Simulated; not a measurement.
# Atomic motion in the optical modes of TaS₂

TaS₂ (space group R3m, No. 160), a = 3.292 Å and c = 18.452 Å. The arrows show how the atoms move in two of the vibrations at the zone centre; half a period later all arrows turn round. Modes computed with PBEsol, with spin–orbit coupling by linear response (a plane-wave cutoff of 420 eV and 18 × 18 × 18 k-points), at the computed lattice constants.

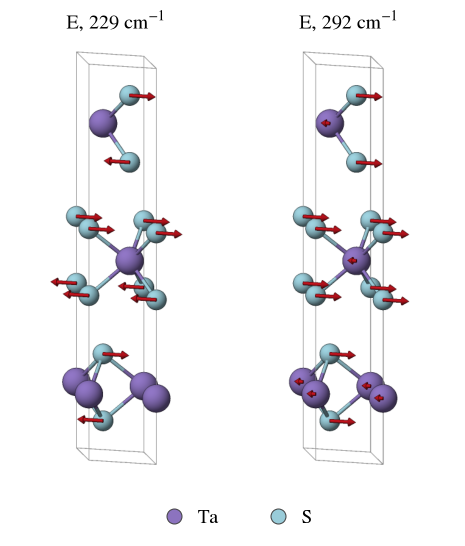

The E mode at 229 cm⁻¹ is twofold, so the motion can also point elsewhere; in it only S atoms move. The E mode at 292 cm⁻¹ is twofold, so the motion can also point elsewhere; in it S has 74 % of the kinetic energy.

This is not the usual form of TaS₂, which has the space group P6₃/mmc.

The run (DFPT phonons, PBEsol, spin-orbit, TaS2, 3 atoms, k-mesh 18×18×18, cutoff 420 eV) took 28 min on 8 threads of Arm Neoverse V2, shared host.
